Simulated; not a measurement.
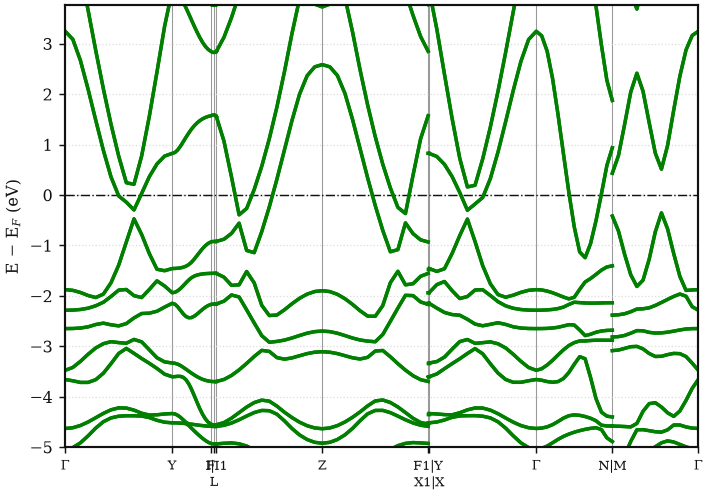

Band structure. Energies are counted from the Fermi level.

Structure: AuBi, space group C2/m (No. 12), 2 atoms in the primitive cell; a = 3.13 Å, b = 3.13 Å, c = 5.71 Å, α = 91.18°, β = 91.18°, γ = 89.42°.

Method: PBE, built-in PAW, spin-orbit coupling, no magnetisation, 9×9×5 k mesh, 420 eV cutoff, Fermi-Dirac smearing of 0.05 eV.

**Does this material conduct, going by its bands?**

A metal: bands cross the Fermi level along this path.

**Which levels at Γ lie nearest to the Fermi level?**

At Γ the nearest levels lie 1.88 eV below and 3.25 eV above the Fermi level.

The cell comes from a database of computed structures, and whether it is the stable form of this composition wasn't checked. Bands are joined in order of energy, so crossings between the computed points show as kinks or gaps. In reduced coordinates of the cell that was run, Y is (−0.5, −0.5, 0), F is (−0.505, −0.505, 0.463), L is (−0.5, −0.5, 0.5), I is (−0.51, −0.49, 0.5), I1 is (−0.49, 0.49, 0.5), Z is (0, 0, 0.5), F1 is (−0.495, −0.495, 0.537), X1 is (−0.505, −0.495, 0), X is (−0.495, 0.495, 0), N is (−0.5, 0, 0) and M is (−0.5, 0, 0.5).

The PBE band structure with spin-orbit coupling behind this (2 atoms in its input) took 37 s of wall time on 2 threads of Intel Xeon Platinum 8259CL (Skylake/Cascade Lake), with a peak memory of 0.77 GiB. The host was shared with other jobs. The program was a development build.
